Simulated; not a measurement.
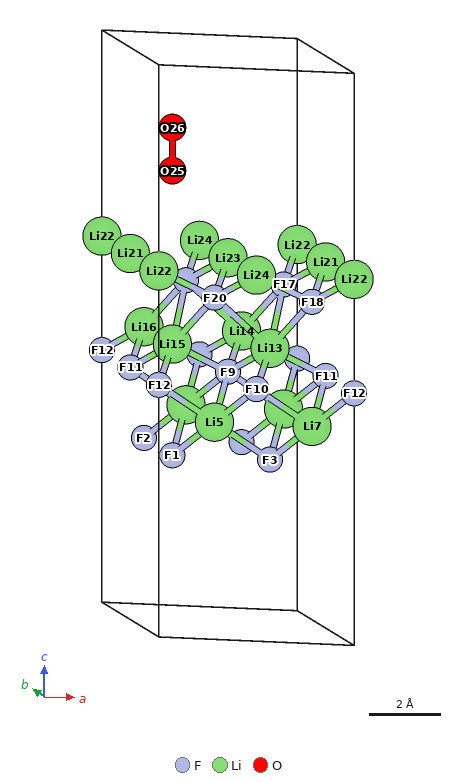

The structure as given in the input (ball-and-stick view of the cell of the calculation, with the vacuum cut short, seen slightly off an axis; atoms are numbered from 1 in the order of the input). An atom can appear more than once, as a periodic image.

**Li6OF6: geometry relaxation (part 1 of 7)**

Li6OF6 (slab, 26 atoms in the cell), computed with DFT PBE+D3(BJ), scalar-relativistic, plane waves, PAW, spin-polarised.

The structure derives from an entry of the Crystallography Open Database. The input holds or restrains some coordinates. Forces given for the steps count only the free coordinates. It belongs to a series of runs on one base structure; here: 1 O2 a cell, upright, over a hollow Li-F site. Figures and captions count atoms from 1; the log counts them from 0 in places.

## Input
```yaml
crystal:
  lattice:
    - [5.6574267954, 0.0, 0.0]
    - [-2.8287133977, 4.8994753248, 0.0]
    - [0.0, 0.0, 25.0089870441]
  atoms:
    - { symbol: F, position: [0.1666666667, 0.3333333333, 0.3198850072] }
    - { symbol: F, position: [0.1666666667, 0.8333333333, 0.3198850072] }
    - { symbol: F, position: [0.6666666667, 0.3333333333, 0.3198850072] }
    - { symbol: F, position: [0.6666666667, 0.8333333333, 0.3198850072] }
    - { symbol: Li, position: [0.3333333333, 0.1666666667, 0.3660611041] }
    - { symbol: Li, position: [0.3333333333, 0.6666666667, 0.3660611041] }
    - { symbol: Li, position: [0.8333333333, 0.1666666667, 0.3660611041] }
    - { symbol: Li, position: [0.8333333333, 0.6666666667, 0.3660611041] }
    - { symbol: F, position: [0.5, 0.5, 0.4122372009] }
    - { symbol: F, position: [0.5, 0.0, 0.4122372009] }
    - { symbol: F, position: [0.0, 0.5, 0.4122372009] }
    - { symbol: F, position: [0.0, 0.0, 0.4122372009] }
    - { symbol: Li, position: [0.6666666667, 0.3333333333, 0.4472675619] }
    - { symbol: Li, position: [0.6666666667, 0.8333333333, 0.4472675619] }
    - { symbol: Li, position: [0.1666666667, 0.3333333333, 0.4472675619] }
    - { symbol: Li, position: [0.1666666667, 0.8333333333, 0.4472675619] }
    - { symbol: F, position: [0.8333333333, 0.6666666667, 0.5087443116] }
    - { symbol: F, position: [0.8333333333, 0.1666666667, 0.5087443116] }
    - { symbol: F, position: [0.3333333333, 0.6666666667, 0.5087443116] }
    - { symbol: F, position: [0.3333333333, 0.1666666667, 0.5087443116] }
    - { symbol: Li, position: [0.0, 0.5, 0.5427748917] }
    - { symbol: Li, position: [0.0, 0.0, 0.5427748917] }
    - { symbol: Li, position: [0.5, 0.5, 0.5427748917] }
    - { symbol: Li, position: [0.5, 0.0, 0.5427748917] }
    - { symbol: O, position: [0.1666666667, 0.3333333333, 0.6459378065], spin: 2.0 }
    - { symbol: O, position: [0.1666666667, 0.3333333333, 0.6953160559] }
basis:
  ecutwfc: 420
kpoints:
  mp_grid: { grid: [3, 3, 1] }
hamiltonian:
  xc: pbe
  dispersion: d3bj
scf:
  occupations: { method: gaussian, width: 0.05 }
output:
  forces: true
  eigenvalues: true
  populations: true
  write_density: true
  write_potential: true
  elf: true
  volumetric_format: npy
magnetization:
  spin_polarized: true
relax:
  adjacent_minimum: "off"
  f_tol: 0.04
  max_steps: 100
  constraints: [{ sites: [0, 1, 2, 3, 4, 5, 6, 7, 8, 9, 10, 11] }]
efield:
  axis: 3
  dipole_correction: true
  ramp_width: 0.04
```

Hardware: 4 threads of Arm Neoverse V2, 24 GiB of memory available, shared host.

Command:
```bash
dft run input.yaml --threads 4 --pin off --max-ram 10240MiB --backend cpu --events-out ev --progress --plain --runs-dir out
```

## Log
```
Engine: dft, aarch64-unknown-linux-gnu
Pseudopotentials: kind: paw
Pseudopotential: F, paw, valence charge 7, recommended cutoff 420 eV (normal), F.paw
Pseudopotential: Li, paw, valence charge 3, recommended cutoff 420 eV (normal), Li.paw
Pseudopotential: O, paw, valence charge 6, recommended cutoff 420 eV (normal), O.paw
Functional definition: PBE
  parameter kappa = 0.804
  parameter beta = 0.06672455060314922
  exchange = pbe_x(kappa = kappa, mu = beta*pi^2/3)
  correlation = pbe_c(beta = beta)
Crystal: 26 atoms, lattice volume = 693.210 Å³
Basis set: ecut = 420 eV, 13559 PW (Γ), exchange–correlation on 80×80×360 points (8 copies of the dense FFT grid, shifted against one another)
Bands: 93, of which v1, the nominal top of the filled ones, is band 66 counted from 1 (65 counted from 0)
Symmetry: 6 space group operations
k-points: 3 of 9 (time reversal used)
Non-local potential: F, projectors of the file, l = 0: 2, l = 1: 2, l = 2: 1
Non-local potential: Li, projectors of the file, l = 0: 3, l = 1: 2, l = 2: 1
Non-local potential: O, projectors of the file, l = 0: 2, l = 1: 2, l = 2: 1
PAW form: soft (Blöchl's): semilocal exchange-correlation on the pseudo side does not see the compensation charge
PAW one-centre angular grid: F, 110 points (default); XC on 64 Gauss nodes
PAW one-centre angular grid: Li, 110 points (default); XC on 64 Gauss nodes
PAW one-centre angular grid: O, 110 points (default); XC on 64 Gauss nodes
Starting moments: Σ|m| = 2 μB on 1 of 26 sites
Initial wavefunctions: pseudopotential atomic-orbital guess
Functional: x = pbe(κ = 0.804, μ = 0.2195149727645171), c = pbe(β = 0.06672455060314922)
```

Cost: the PBE+D3(BJ) relaxation behind this (26 atoms in its input) took 4.6 min of wall time on 4 threads of Arm Neoverse V2. The machine was shared, and the program was a development build.
